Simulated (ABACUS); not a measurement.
**Single-point calculation at one volume of an equation of state of W (part 1 of 2)**

W (Im-3m, 1 atom in the cell), computed with Kohn-Sham DFT of a periodic cell, PBE, spin-orbit coupling, PseudoDojo NC FR 0.4 PBE stringent, no spin polarisation (ABACUS 3.10.1).

The structure derives from an entry of the Crystallography Open Database. It belongs to a series of runs on one base structure; here: volume scaled by 0.94.

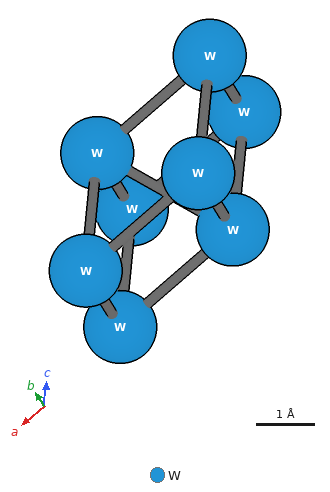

**Figure 1.** The input geometry (ball-and-stick view of the cell of the calculation, seen at an oblique angle). Near neighbours in the crystal (not all of them lie inside the picture): W has 8 W at 2.68 Å.

Input
```
INPUT_PARAMETERS
suffix              W
calculation         scf
basis_type          lcao
pseudo_dir          ./
orbital_dir         ./
symmetry            0
dft_functional      pbe
ecutwfc             100
pseudo_rcut         10
nspin               4
nbands              22
ks_solver           scalapack_gvx
smearing_method     fd
smearing_sigma      0.00367493
scf_thr             1e-07
scf_nmax            100
mixing_type         broyden
mixing_beta         0.4
cal_force           1
cal_stress          1
noncolin            0
lspinorb            1
out_mul             1
```

File STRU
```
ATOMIC_SPECIES
W 183.8400 W.upf

NUMERICAL_ORBITAL
W_confined-atom_7au_3s2p2d1f.orb

LATTICE_CONSTANT
1.8897261246

LATTICE_VECTORS
-1.5500431812 1.5500431812 1.5500431812
1.5500431812 -1.5500431812 1.5500431812
1.5500431812 1.5500431812 -1.5500431812

ATOMIC_POSITIONS
Direct

W
0.0
1
0.0000000000 0.0000000000 0.0000000000 1 1 1
```

File KPT
```
K_POINTS
0
Gamma
8 8 8 0 0 0
```

Machine: 4 threads of Intel Xeon @ 2.50GHz (Skylake/Cascade Lake), 16 GiB of memory available, shared host.

Run as:
```bash
OMP_NUM_THREADS=1 mpirun -np 4 abacus > log
```

What the program printed
```
ABACUS v3.10.1

               Atomic-orbital Based Ab-initio Computation at UStc

 ------------------------------------------------------------------------------------

 READING GENERAL INFORMATION
                           global_out_dir = OUT.W/
                           global_in_card = INPUT
                               pseudo_dir = ./
                              orbital_dir = ./
                                    DSIZE = 4
                                    GSIZE = 1

 READING UNITCELL INFORMATION
                                    ntype = 1
                  lattice constant (Bohr) = 1.88973
              lattice constant (Angstrom) = 1

 READING ATOM TYPE 1
                               atom label = W
                      L=0, number of zeta = 3
                      L=1, number of zeta = 2
                      L=2, number of zeta = 2
                      L=3, number of zeta = 1
             number of atom for this type = 1
               magnetization of element 1 = [ 0, 0, 0 ]

                        TOTAL ATOM NUMBER = 1
DIRECT COORDINATES
    atom                   x                   y                   z     mag                  vx                  vy                  vz
taud_W1            0.0000000000        0.0000000000        0.0000000000  0.0000        0.0000000000        0.0000000000        0.0000000000

                          Volume (Bohr^3) = 100.528
                             Volume (A^3) = 14.8967

 Lattice vectors: (Cartesian coordinate: in unit of a_0)
             -1.55004            +1.55004            +1.55004
             +1.55004            -1.55004            +1.55004
             +1.55004            +1.55004            -1.55004
 Reciprocal vectors: (Cartesian coordinate: in unit of 2 pi/a_0)
                   +0           +0.322572           +0.322572
            +0.322572                  +0           +0.322572
            +0.322572           +0.322572                  +0
 The esolver type has been set to : ksdft_lcao

                PAO radial cut off (Bohr) = 10

 Read in pseudopotential file is W.upf
                     pseudopotential type = NC
          exchange-correlation functional = PBE
                 nonlocal core correction = 1
                        valence electrons = 14
                                     lmax = 3
                           number of zeta = 6
                     number of projectors = 14
                           L of projector = 0
                           L of projector = 0
                           L of projector = 1
                           L of projector = 1
                           L of projector = 1
                           L of projector = 1
                           L of projector = 2
                           L of projector = 2
                           L of projector = 2
                           L of projector = 2
                           L of projector = 3
                           L of projector = 3
                           L of projector = 3
                           L of projector = 3
     initial pseudo atomic orbital number = 20

 SETUP THE ELECTRONS NUMBER
             electron number of element W = 14
       total electron number of element W = 14
            AUTOSET number of electrons:  = 14
                           occupied bands = 14
                                   NLOCAL = 52
                                   NBANDS = 22
                                   NBANDS = 22
                                   NLOCAL = 52

%%%%%%%%%%%%%%%%%%%%%%%%%%%%%%%%%%%%%%%%%%%%%%%%%%%%%%%%%%%%%%%%%%%%%%%%%%%%%%%%%%%%%%%%%%%%%%%%%%%%%%%%%%
 Warning: the number of valence electrons in pseudopotential > 6 for W: [Xe] 4f14 5d4 6s2
 Pseudopotentials with additional electrons can yield (more) accurate outcomes, but may be less efficient.
 If you're confident that your chosen pseudopotential is appropriate, you can safely ignore this warning.
%%%%%%%%%%%%%%%%%%%%%%%%%%%%%%%%%%%%%%%%%%%%%%%%%%%%%%%%%%%%%%%%%%%%%%%%%%%%%%%%%%%%%%%%%%%%%%%%%%%%%%%%%%

 SETUP THE PLANE WAVE BASIS
 energy cutoff for charge/potential (unit:Ry) = 400
            fft grid for charge/potential = [ 36, 36, 36 ]
                        fft grid division = [ 3, 3, 3 ]
        big fft grid for charge/potential = [ 12, 12, 12 ]
                                     nbxx = 432
                                     nrxx = 11664

 SETUP PLANE WAVES FOR CHARGE/POTENTIAL
                    number of plane waves = 13571
                         number of sticks = 773

 PARALLEL PW FOR CHARGE/POTENTIAL
     PROC   COLUMNS(POT)             PW
        1            193           3392
        2            193           3392
        3            194           3394
        4            193           3393
 --------------- sum -------------------
        4            773          13571
                            number of |g| = 158
                                  max |g| = 36.0022
                                  min |g| = 0

----------- Double Check Mixing Parameters Begin ------------
mixing_type: broyden
mixing_beta: 0.4
mixing_gg0: 1
mixing_gg0_min: 0.1
mixing_beta_mag: 1.6
mixing_gg0_mag: 0
mixing_ndim: 8
----------- Double Check Mixing Parameters End ------------

 SETUP K-POINTS
                                    nspin = 4
                   Input type of k points = Monkhorst-Pack(Gamma)
                                   nkstot = 512
K-POINTS DIRECT COORDINATES
 KPOINTS    DIRECT_X    DIRECT_Y    DIRECT_Z  WEIGHT
       1  0.00000000  0.00000000  0.00000000  0.0020
       2  0.12500000  0.00000000  0.00000000  0.0020
       3  0.25000000  0.00000000  0.00000000  0.0020
       4  0.37500000  0.00000000  0.00000000  0.0020
       5  0.50000000  0.00000000  0.00000000  0.0020
       6  0.62500000  0.00000000  0.00000000  0.0020
       7  0.75000000  0.00000000  0.00000000  0.0020
       8  0.87500000  0.00000000  0.00000000  0.0020
       9  0.00000000  0.12500000  0.00000000  0.0020
      10  0.12500000  0.12500000  0.00000000  0.0020
      11  0.25000000  0.12500000  0.00000000  0.0020
      12  0.37500000  0.12500000  0.00000000  0.0020
      13  0.50000000  0.12500000  0.00000000  0.0020
      14  0.62500000  0.12500000  0.00000000  0.0020
      15  0.75000000  0.12500000  0.00000000  0.0020
      16  0.87500000  0.12500000  0.00000000  0.0020
      17  0.00000000  0.25000000  0.00000000  0.0020
      18  0.12500000  0.25000000  0.00000000  0.0020
      19  0.25000000  0.25000000  0.00000000  0.0020
      20  0.37500000  0.25000000  0.00000000  0.0020
      21  0.50000000  0.25000000  0.00000000  0.0020
      22  0.62500000  0.25000000  0.00000000  0.0020
      23  0.75000000  0.25000000  0.00000000  0.0020
      24  0.87500000  0.25000000  0.00000000  0.0020
      25  0.00000000  0.37500000  0.00000000  0.0020
      26  0.12500000  0.37500000  0.00000000  0.0020
      27  0.25000000  0.37500000  0.00000000  0.0020
      28  0.37500000  0.37500000  0.00000000  0.0020
      29  0.50000000  0.37500000  0.00000000  0.0020
      30  0.62500000  0.37500000  0.00000000  0.0020
[... 482 further k points ...]

           k-point number in this process = 512
       minimum distributed K point number = 512

[... K-POINTS CARTESIAN COORDINATES: 512 rows ...]

[... K-POINTS DIRECT COORDINATES: 512 rows ...]

 SETUP PLANE WAVES FOR WAVE FUNCTIONS
     energy cutoff for wavefunc (unit:Ry) = 100
              fft grid for wave functions = [ 36, 36, 36 ]
                    number of plane waves = 3997
                         number of sticks = 341

 PARALLEL PW FOR WAVE FUNCTIONS
     PROC   COLUMNS(POT)             PW
        1             85            999
        2             85           1000
        3             85            999
        4             86            999
 --------------- sum -------------------
        4            341           3997

 SET NONLOCAL PSEUDOPOTENTIAL PROJECTORS
 max number of nonlocal projetors among all species is 14

 -------------------------------------------
 SELF-CONSISTENT
 -------------------------------------------

 SETUP SEARCHING RADIUS FOR PROGRAM TO SEARCH ADJACENT ATOMS
                  longest orb rcut (Bohr) = 7
   longest nonlocal projector rcut (Bohr) = 2.06
                     search radius (Bohr) = 18.1
              searching radius is (Bohr)) = 18.1
         searching radius unit is (Bohr)) = 1.89
                         PeriodicBoundary = 1
                        Radius(unit:lat0) = 9.59
                                   glayer = [ 6, 6, 6 ]
                             glayer_minus = [ 5, 5, 5 ]

Find the coordinate range of the input atom(unit:lat0).
                                  min_tau = [ -23.3, -23.3, -23.3 ]
                                  max_tau = [ 23.3, 23.3, 23.3 ]
                                BoxNumber = [ 11, 11, 11 ]

 SETUP EXTENDED REAL SPACE GRID FOR GRID INTEGRATION
                          real space grid = [ 36, 36, 36 ]
                 big cell numbers in grid = [ 12, 12, 12 ]
             meshcell numbers in big cell = [ 3, 3, 3 ]
                        extended fft grid = [ 21, 21, 21 ]
                dimension of extened grid = [ 55, 55, 55 ]
                            UnitCellTotal = 125
              Atom number in sub-FFT-grid = 1
    Local orbitals number in sub-FFT-grid = 52
                                ParaV.nnr = 100724
                                 init_chg = atomic

 LCAO ALGORITHM --------------- ION=   1  ELEC=   1--------------------------------
total magnetism (Bohr mag/cell)	-1.56252e-16	2.99489e-18	-6.97665e-16
       absolute magnetism (Bohr mag/cell) = 1.2512e-15

 Density error is 0.0514057997332
----------------------------------------------------------
     Energy           Rydberg                 eV
----------------------------------------------------------
 E_KohnSham     -151.8702354834      -2066.3005591757
 E_Harris       -152.8656318603      -2079.8436216702
 E_Fermi        1.7965187779         24.4428919440
----------------------------------------------------------

 LCAO ALGORITHM --------------- ION=   1  ELEC=   2--------------------------------
total magnetism (Bohr mag/cell)	5.81295e-17	3.92904e-17	-2.08184e-15
       absolute magnetism (Bohr mag/cell) = 2.158e-15

 Density error is 0.0272799841566
----------------------------------------------------------
     Energy           Rydberg                 eV
----------------------------------------------------------
 E_KohnSham     -151.8680888573      -2066.2713528293
 E_Harris       -152.3200164401      -2072.4201430386
 E_Fermi        1.7798430468         24.2160069822
----------------------------------------------------------

 LCAO ALGORITHM --------------- ION=   1  ELEC=   3--------------------------------
total magnetism (Bohr mag/cell)	9.46653e-17	-2.61319e-17	-1.3929e-15
       absolute magnetism (Bohr mag/cell) = 2.25294e-15

 Density error is 0.00451399215472
----------------------------------------------------------
     Energy           Rydberg                 eV
----------------------------------------------------------
 E_KohnSham     -151.8692691747      -2066.2874118718
 E_Harris       -151.8204601734      -2065.6233313402
 E_Fermi        1.7643616985         24.0053724321
----------------------------------------------------------

 LCAO ALGORITHM --------------- ION=   1  ELEC=   4--------------------------------
total magnetism (Bohr mag/cell)	7.16116e-17	-1.14933e-17	-1.20539e-15
       absolute magnetism (Bohr mag/cell) = 1.94235e-15

 Density error is 0.000283736347943
----------------------------------------------------------
     Energy           Rydberg                 eV
----------------------------------------------------------
 E_KohnSham     -151.8692909947      -2066.2877087475
 E_Harris       -151.8749123316      -2066.3641909606
 E_Fermi        1.7662384508         24.0309069574
----------------------------------------------------------

 LCAO ALGORITHM --------------- ION=   1  ELEC=   5--------------------------------
total magnetism (Bohr mag/cell)	9.60037e-17	-3.71393e-17	-8.52867e-17
       absolute magnetism (Bohr mag/cell) = 1.44925e-15
```
